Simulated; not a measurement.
# Quasiparticle gap of LiBH4 (P6_3mc), part 2 of 2

Wanted: the gap of LiBH4 (P6_3mc) with a many-body correction, and the time that it takes.

PBE, then G0W0 on it, plane waves, PAW. Known limits of the many-body steps: finite bands, screening cutoff and k mesh; no spin-orbit coupling in G0W0.

So far. Step 2 (Bands along the symmetry lines): Over mesh and path the gap is 6.798 eV, from k = Γ to k = (0.000, -0.500, 0.250). The least direct gap found is 6.929 eV, at k = Γ.

In doubt: masses and optical values from hybrid runs of this build are listed as unsure (in some of the runs), which bears on the screening that GW takes from such a start.

## 3. The quasiparticle correction

G0W0 replaces the xc potential by a self-energy built once from the orbitals of the start. Levels are corrected in the window of bands that the input names, at points of the mesh.

This step: G0W0 on PBE, plane waves, PAW.

Input file input.yaml:

```yaml
crystal:
  lattice:
    - [4.2027826574, 0.0, 0.0]
    - [-2.1013913287, 3.6397165479, 0.0]
    - [0.0, 0.0, 7.42011763]
  atoms:
    - { symbol: Li, position: [0.33333333, 0.66666667, 0.11395377] }
    - { symbol: Li, position: [0.66666667, 0.33333333, 0.61395377] }
    - { symbol: B, position: [0.33333333, 0.66666667, 0.53559728] }
    - { symbol: B, position: [0.66666667, 0.33333333, 0.03559728] }
    - { symbol: H, position: [0.33333333, 0.66666667, 0.3712784] }
    - { symbol: H, position: [0.66666667, 0.33333333, 0.8712784] }
    - { symbol: H, position: [0.17516141, 0.35032282, 0.59138218] }
    - { symbol: H, position: [0.64967718, 0.82483859, 0.59138218] }
    - { symbol: H, position: [0.17516141, 0.82483859, 0.59138218] }
    - { symbol: H, position: [0.82483859, 0.64967718, 0.09138218] }
    - { symbol: H, position: [0.35032282, 0.17516141, 0.09138218] }
    - { symbol: H, position: [0.82483859, 0.17516141, 0.09138218] }
kpoints:
  mp_grid: { grid: [6, 6, 2] }
hamiltonian:
  xc: pbe
scf:
  occupations: { method: fixed }
gw:
  n_empty_bands: 473
  ecut_chi: 150.0
  qp_bands: [v4, c4]
  qp_kpoints: band_edges
  screening: { model: contour_deformation }
```

Started as:

```bash
> dft run input.yaml --threads 3 --pin off --max-ram 64512MiB --backend cuda --events-out ev --progress --plain --runs-dir out --devices 1 --max-vram 24GiB  # rebuilt from the run's record
```

Numbers of over 12 decimals in the logs are rounded to 6 here.

What it wrote:

```text
GPUs: using 1 of 1 available (devices: 1).
[...]
GPU FFT provider: cuFFT
GPU libraries: cuBLAS 13.8.2, cuFFT 12.4.0, cuSOLVER 12.3.4
Crystal: 12 atoms, lattice volume = 113.505 Å³
Basis set: ecut = 420 eV, 2191 PW (Γ)
Bands: 22, of which v1, the nominal top of the filled ones, is band 10 counted from 1 (9 counted from 0)
Symmetry: 12 space group operations
[...]
k-points: 14 of 72
[...]
GPU buffer pool allocated for 45000 grid points (all kernels)
[...]
SCF iter   1: F=—  HF=-851.887235 eV  |F-HF|=—  |Δ(HF+E_count)|=         —  Δρ=1.71e-3  dr2=3.27e-3  ethr=1.77e-3  ⟨swp⟩=4.8  Hψ=1359  notcnv=0  defer=129
[...]
SCF iter   6: F=-851.888757 eV  HF=-851.888757 eV  |F-HF|=9.12e-9  |Δ(HF+E_count)|=   5.28e-8  Δρ=1.53e-6  dr2=3.39e-9  ethr=2.86e-10  ⟨swp⟩=6.8  Hψ=1738  notcnv=0
SCF 1 converged in 6 iterations: F = -851.888757 eV  dr2 = 3.39e-9
[...]
NSCF: frozen V_eff on 14 k-points, pencils in batches of 32, up to order 88
the band table was solved once the SCF had ended and its energy, with any forces and stress, was formed, with the checks that follow a solve (1442 applications of the Hamiltonian). They found nothing against the state; the energy, forces and stress were not computed again (output.eigenvalues in the input reference)
[...]
NSCF: frozen V_eff on 14 k-points
G₀W₀ screening: q 1/14
[... further progress lines ...]
SCF converged after 6 iterations
Free energy (F): -851.888757 eV
[...]
Internal energy: -851.888757 eV  (E = F + TS)
E sigma→0 (E₀):  -851.888757 eV
Fermi energy:    -2.924752 eV
[...]
--- Band table (eV; the first three rows and the last of 14) ---
  k-point 0: bands = [... 6 lower, -2.9469, -2.9469, -2.9248, -2.9248, 4.0042, 4.7129, 5.3719, 5.4454, ... 8 higher]
  k-point 1: bands = [... 6 lower, -2.9353, -2.9353, -2.9353, -2.9353, 4.5719, 4.5719, 5.5106, 5.5106, ... 8 higher]
  k-point 2: bands = [... 6 lower, -3.3525, -3.1267, -3.1060, -2.9999, 4.3055, 4.6986, 5.3222, 5.5430, ... 8 higher]
  k-point 13: bands = [... 6 lower, -4.0086, -4.0086, -3.2277, -3.2277, 4.8545, 4.8545, 5.6554, 5.6554, ... 8 higher]
--- G₀W₀: contour deformation, 6 samples at zero and on the imaginary axis and 1 off it, 72 q-points, 473 empty bands' worth ---
  eigenvalues of the whole cell's RPA ε∞ on this k-mesh (on a slab, of 1 + 4πα/V) = 2.1350, 2.2667, 2.2667; static W/v taken at q = 0 is 0.454648
  bands read: the sum over 483 bands ends inside a degenerate multiplet in 7 slots, whose members it reads at an even weight; the widest, k=1: bands 481 to 484 (counted from 1) at 3/4 each
  gw.qp_kpoints: band_edges: 14 of 14 stored k-points solved, in 1 pass; an edge of the gap read off the rows below is read off those points alone
    ik  band        ε_KS         Σx   Σc(E_QP)       V_xc       Z   E_QP_lin       E_QP  E_QP is
     0     7     -2.9469   -17.1159     2.0379   -12.9830  0.8041    -5.0893    -5.0419  root
     0     8     -2.9469   -17.1159     2.0379   -12.9830  0.8041    -5.0893    -5.0419  root
     0     9     -2.9248   -17.1559     2.0455   -13.0123  0.8040    -5.0702    -5.0228  root
     0    10     -2.9248   -17.1559     2.0455   -13.0123  0.8040    -5.0702    -5.0228  root
     0    11      4.0042    -4.3275    -3.2882    -8.5594  0.8461     4.9551     4.9479  root
     0    12      4.7129    -3.7466    -3.1530    -7.7217  0.8513     5.5403     5.5349  root
     0    13      5.3719    -3.7385    -3.4259    -8.3133  0.8464     6.5320     6.5208  root
     0    14      5.4454    -3.7017    -3.3878    -8.3007  0.8474     6.6691     6.6565  root
     1     7     -2.9353   -17.1380     2.0420   -12.9993  0.8040    -5.0793    -5.0320  root
     1     8     -2.9353   -17.1380     2.0420   -12.9993  0.8040    -5.0793    -5.0320  root
     1     9     -2.9353   -17.1380     2.0420   -12.9993  0.8040    -5.0793    -5.0320  root
     1    10     -2.9353   -17.1380     2.0420   -12.9993  0.8040    -5.0793    -5.0320  root
     1    11      4.5719    -3.8217    -3.1796    -7.8219  0.8494     5.3980     5.3925  root
     1    12      4.5719    -3.8217    -3.1796    -7.8219  0.8494     5.3980     5.3925  root
     1    13      5.5106    -3.5859    -3.4017    -8.1947  0.8479     6.7302     6.7177  root
     1    14      5.5106    -3.5859    -3.4017    -8.1947  0.8479     6.7302     6.7177  root
     2     7     -3.3525   -16.9026     2.1419   -12.6249  0.8020    -5.5406    -5.4883  root
     2     8     -3.1267   -16.9484     2.0752   -12.7606  0.8035    -5.2886    -5.2392  root
     2     9     -3.1060   -17.0753     2.1204   -12.7909  0.8023    -5.3238    -5.2700  root
     2    10     -2.9999   -17.1072     2.0576   -12.9503  0.8036    -5.1472    -5.0993  root
     2    11      4.3055    -4.1957    -3.3116    -8.4801  0.8456     5.2862     5.2783  root
     2    12      4.6986    -3.5243    -3.1119    -7.4918  0.8518     5.5601     5.5541  root
     2    13      5.3222    -3.9672    -3.4603    -8.6148  0.8445     6.5216     6.5094  root
     2    14      5.5430    -3.8613    -3.4281    -8.3971  0.8452     6.6614     6.6508  root
     3     7     -3.3338   -16.8326     2.1333   -12.5562  0.8024    -5.5296    -5.4769  root
     3     8     -3.3338   -16.8326     2.1333   -12.5562  0.8024    -5.5296    -5.4769  root
     3     9     -3.0639   -17.0261     2.0665   -12.8535  0.8036    -5.2186    -5.1700  root
     3    10     -3.0639   -17.0261     2.0665   -12.8535  0.8036    -5.2186    -5.1700  root
     3    11      4.5639    -3.5351    -3.1744    -7.5756  0.8504     5.4361     5.4300  root
     3    12      4.5639    -3.5351    -3.1744    -7.5756  0.8504     5.4361     5.4300  root
     3    13      5.4335    -3.9158    -3.4204    -8.4629  0.8449     6.5712     6.5602  root
     3    14      5.4335    -3.9158    -3.4204    -8.4629  0.8449     6.5712     6.5602  root
     4     7     -3.9589   -16.3890     2.2990   -11.8514  0.7991    -6.2626    -6.1976  root
     4     8     -3.3952   -16.7583     2.1366   -12.4842  0.8023    -5.5853    -5.5328  root
     4     9     -3.2153   -16.9737     2.1422   -12.6522  0.8019    -5.4503    -5.3946  root
     4    10     -3.1948   -16.9805     2.1022   -12.7637  0.8026    -5.3594    -5.3094  root
     4    11      4.0913    -3.5719    -3.0590    -7.4689  0.8538     4.9347     4.9293  root
     4    12      4.7177    -3.7081    -3.2212    -7.9144  0.8506     5.7108     5.7029  root
     4    13      5.1396    -3.7894    -3.4687    -8.3542  0.8424     6.2465     6.2356  root
     4    14      6.2942    -3.4253    -3.4399    -7.8905  0.8444     7.3294     7.3196  root
[...]
12    11      4.6364    -2.6212    -3.0531    -6.4318  0.8583     5.3984     5.3939  root
    12    12      5.4274    -3.4883    -3.0923    -7.3582  0.8501     6.2103     6.2050  root
    12    13      5.4274    -3.4883    -3.0923    -7.3582  0.8501     6.2103     6.2050  root
    12    14      6.4366    -3.7003    -3.7759    -8.7619  0.8336     7.7398     7.7223  root
    13     7     -4.0086   -16.4887     2.3195   -11.9239  0.7987    -6.3196    -6.2539  root
    13     8     -4.0086   -16.4887     2.3195   -11.9239  0.7987    -6.3196    -6.2539  root
    13     9     -3.2277   -16.9618     2.1191   -12.6948  0.8021    -5.4289    -5.3757  root
    13    10     -3.2277   -16.9618     2.1191   -12.6948  0.8021    -5.4289    -5.3757  root
    13    11      4.8545    -2.8191    -3.1455    -6.8184  0.8540     5.7144     5.7083  root
    13    12      4.8545    -2.8191    -3.1455    -6.8184  0.8540     5.7144     5.7083  root
    13    13      5.6554    -3.2069    -3.3268    -7.4501  0.8468     6.5793     6.5718  root
    13    14      5.6554    -3.2069    -3.3268    -7.4501  0.8468     6.5793     6.5718  root
```

Elapsed: 22 s, on 1 × NVIDIA H100 80GB HBM3 (shared by 3 runs) with 3 threads of AMD EPYC 7R13 (Zen 3), shared host; peak memory 1.8 GiB.

Numbers from this step:

```
bands summed                                    : 483
RPA ε∞ on this mesh (eigenvalues)               : 2.135, 2.267, 2.267
plane waves in the screening matrix             : 489
q-points in the mesh                            : 72
G0W0 gap over the corrected points              : 9.740 eV
k of the valence top                            : 0, 0, 0
k of the conduction bottom                      : 0, -0.5, 0
starting gap on the mesh                        : 6.831 eV
Z at the valence top                            : 0.8040
Z at the conduction bottom                      : 0.8555
least direct G0W0 gap over the corrected points : 9.971 eV
```

Over all 14 irreducible mesh points the G0W0 gap is 9.740 eV, from k = Γ to k = (0.000, -0.500, 0.000). The PBE gap of this run on the mesh is 6.831 eV. The two states that bound the G0W0 gap lie that far apart at the start, so the correction of the gap is 9.740 − 6.831 = +2.909 eV. The start of this run differs from the step before in mesh (6×6×4 and 6×6×2).

Labels follow the order of the start: v1 is the top filled band, c1 the lowest empty one; levels that stay degenerate share a row, the window can cut a multiplet, doubted levels are not marked in this list, bands outside the window were not corrected, and the list may be a part of the corrected levels. Levels before and after the correction, in eV, zero at the valence-band top of each column:

```tsv
	conduction bottom	valence top
Kohn-Sham	6.83	0.00
G0W0	9.74	0.00
```

```tsv
	level	occupation	energy (eV)
Kohn-Sham	Γ v3	2	-0.022
Kohn-Sham	Γ v2-v1	2	0.000
Kohn-Sham	Γ c1	0	6.929
Kohn-Sham	Γ c2	0	7.638
Kohn-Sham	Γ c3	0	8.297
Kohn-Sham	(0 -0.5 0) v3	2	-0.588
Kohn-Sham	(0 -0.5 0) v2	2	-0.385
Kohn-Sham	(0 -0.5 0) v1	2	-0.365
Kohn-Sham	(0 -0.5 0) c1	0	6.831
Kohn-Sham	(0 -0.5 0) c2	0	7.310
Kohn-Sham	(0 -0.5 0) c3	0	8.436
G0W0	Γ v3	2	-0.019
G0W0	Γ v2-v1	2	0.000
G0W0	Γ c1	0	9.971
G0W0	Γ c2	0	10.558
G0W0	Γ c3	0	11.544
G0W0	(0 -0.5 0) v3	2	-0.639
G0W0	(0 -0.5 0) v2	2	-0.472
G0W0	(0 -0.5 0) v1	2	-0.390
G0W0	(0 -0.5 0) c1	0	9.740
G0W0	(0 -0.5 0) c2	0	10.338
G0W0	(0 -0.5 0) c3	0	11.602
```

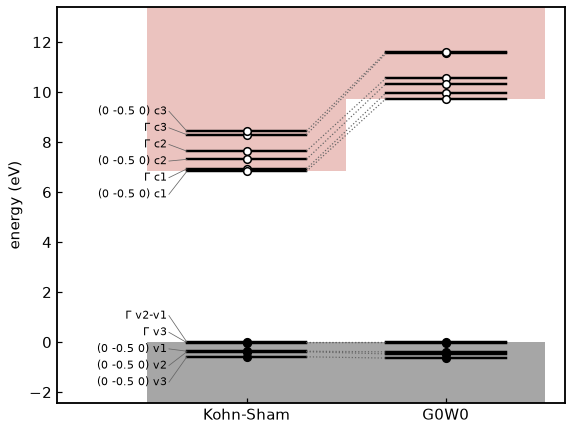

Levels before and after the correction. Shaded: valence and conduction bands. Filled marks are occupied levels, open marks empty ones.

The parts of the quasiparticle energy for the two states that bound the G0W0 gap, in eV on the run's own scale (QP = start + Σx + Σc − Vxc, with Σc at the quasiparticle energy):

```tsv
edge	k	band	start	Σx	Σc	Vxc	Z	QP
valence top	Γ	9	−2.925	−17.156	2.046	−13.012	0.804	−5.023
conduction bottom	(0.000, -0.500, 0.000)	11	3.906	−3.408	−3.026	−7.244	0.856	4.717
```

## 4. The runs together

Each gap is the least one over the points named; times are wall times on shared hosts, not benchmarks. A G0W0 time includes the run's own self-consistent start. Rows marked * are further runs, not shown as steps, whose inputs differ from the G0W0 step on the same start in the columns given; solver thresholds can differ too.

```tsv
level	mesh	files, cutoff	bands summed, screening	points	gap (eV)	valence top	conduction bottom	least direct gap (eV)	time
PBE	6×6×4	soft_2 PAW, 420 eV	-	mesh and path	6.798	Γ	(0.000, -0.500, 0.250)	6.929	10 s
G0W0@PBE*	6×6×2	soft_2 PAW, 420 eV	177, 75 eV	all 14 irreducible mesh points	9.501	Γ	(0.000, -0.500, 0.000)	9.766	7.7 s
G0W0@PBE	6×6×2	soft_2 PAW, 420 eV	483, 150 eV	all 14 irreducible mesh points	9.740	Γ	(0.000, -0.500, 0.000)	9.971	22 s
G0W0@PBE*	6×6×2	soft_2 PAW, 420 eV	483, 150 eV, plasmon pole	all 14 irreducible mesh points	9.689	Γ	(0.000, -0.500, 0.000)	9.929	39 s
```

## 5. Results

```json
{
  "PBE gap over mesh and path": "6.798 eV, from k = Γ to k = (0.000, -0.500, 0.250)",
  "G0W0@PBE gap over all 14 irreducible mesh points": "9.740 eV, from k = Γ to k = (0.000, -0.500, 0.000)",
  "GW settings": "6×6×2 mesh, 473 empty bands, screening to 150 eV",
  "known limits": "finite bands, screening cutoff and k mesh; no spin-orbit coupling in G0W0"
}
```

**Reading.** Over all 14 irreducible mesh points the G0W0 gap is 9.740 eV, from k = Γ to k = (0.000, -0.500, 0.000). The PBE gap of this run on the mesh is 6.831 eV. The two states that bound the G0W0 gap lie that far apart at the start, so the correction of the gap is 9.740 − 6.831 = +2.909 eV. The valence state moves by −5.023 − (−2.925) = −2.098 eV and the conduction state by 4.717 − 3.906 = +0.811 eV, on the run's own scale; with 177 bands the edge states move by −1.772 and +0.899 eV, so the split between the edges depends on the bands and cutoff. Over mesh and path, PBE puts the conduction bottom at k = (0.000, -0.500, 0.250), where no G0W0 correction was computed. The G0W0 gap over the whole zone is therefore not known from this run; at its settings it can only be equal to or under the 9.740 eV found, and no correction is carried over from another point. For the start itself the gap is 6.798 eV over mesh and path and 6.831 eV on the mesh of the G0W0 run, in runs that differ in mesh (6×6×4 and 6×6×2). From 177 bands and 75 eV to 483 bands and 150 eV the gap moves by 9.740 − 9.501 = +0.239 eV; bands and screening cutoff rise together, so their parts are not told apart. Two runs can't test a law of convergence, so the limit is not known. With the plasmon pole model in place of the contour deformation model and all else as in the G0W0@PBE row with 483 bands, the gap differs by 9.689 − 9.740 = −0.051 eV. G0W0 on other starts in this series, not shown as steps and not all at these settings: 10.317 eV on HSE06 (6×6×2, soft_2 PAW, 483 bands, 150 eV) and 9.481 eV on LDA (6×6×2, soft_2 PAW, 483 bands, 150 eV). The G0W0 runs are scalar-relativistic. No pair of G0W0 runs that differ in the mesh alone is shown (6×6×2 is a supercell whose nearest images lie 15 Å apart), so the error from the mesh is not known here. G0W0 is shown with one set of atomic data (soft_2 PAW), so the error from the files is not known here.

[Paths, hosts, dates, memory and timing lines, banners, echoed tables and standing remarks are left out of the program output.]

[Logs are printed without paths, hosts, clocks, repeated set-up lines and the standing remarks that a program may print on its own settings, such as how far it seeks lower states.]

[Runs of the session that timed out or met a known fault of the program may be left out.]

[Cells called generated may have been cut or substituted from an entry of the Crystallography Open Database or the Materials Project.]

[Hosts, paths, dates, database ids (printed as entryN), source tags and the programs' standing remarks are cut or masked in the printed files.]

[Where an RPA ε∞ is given, it is that of the G0W0 mesh and is not shown converged in it. Names of k-points follow the symmetry that the program found, which can be lower than the space group named. Band edges on a path are those of the sampled points; other points can move an edge, and change direct to indirect where valleys lie close.]

[Hybrid gaps are those of their k-mesh and are not shown converged in it.]
